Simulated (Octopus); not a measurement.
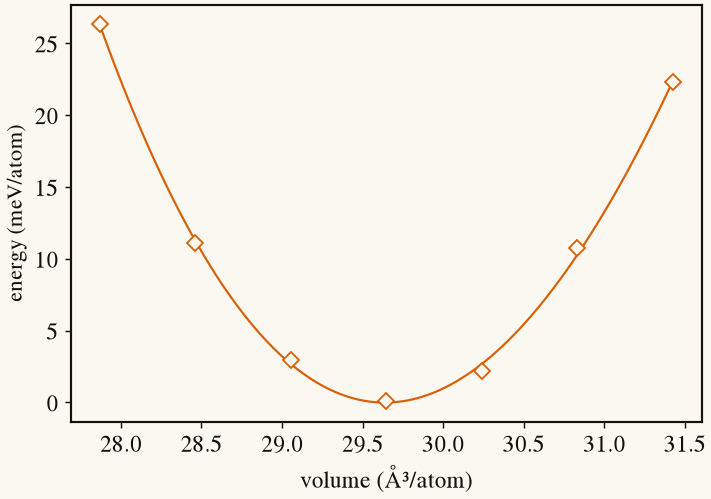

The figure shows the energy against volume.

Computed with Octopus 16.4: DFT on a real-space grid with pseudopotentials, no spin polarisation; energies at scaled volumes of the given cell, shape and fractions fixed, counted from the fit's minimum, third-order Birch-Murnaghan fit. Level: PBE.

Q: For which of these solids was it computed?
A. YSb, Fm-3m (No. 225)
B. CsPbCl₃, Pm-3m (No. 221)
C. Re, Fm-3m (No. 225)

A: A, YSb: energy from 0.08 meV/atom to 26.36 meV/atom, V0 29.64 Å³/atom, B0 72.8 GPa. The others give: Re, energy from 1 meV/atom to 125 meV/atom, V0 14.97 Å³/atom, B0 380 GPa; CsPbCl₃, energy from 0.15 meV/atom to 35.24 meV/atom, V0 37.08 Å³/atom, B0 20 GPa.

For CsPbCl₃, limits of the calculation: spin-orbit coupling left out, heavy elements.

Time and hardware: 24 timed runs behind this (PBE equation of state) took 3.6 to 48 min of wall time each (median 6.4 min), on one thread of Arm Neoverse V1 or Arm Neoverse V2. The hosts were shared with other jobs, which can slow a run.
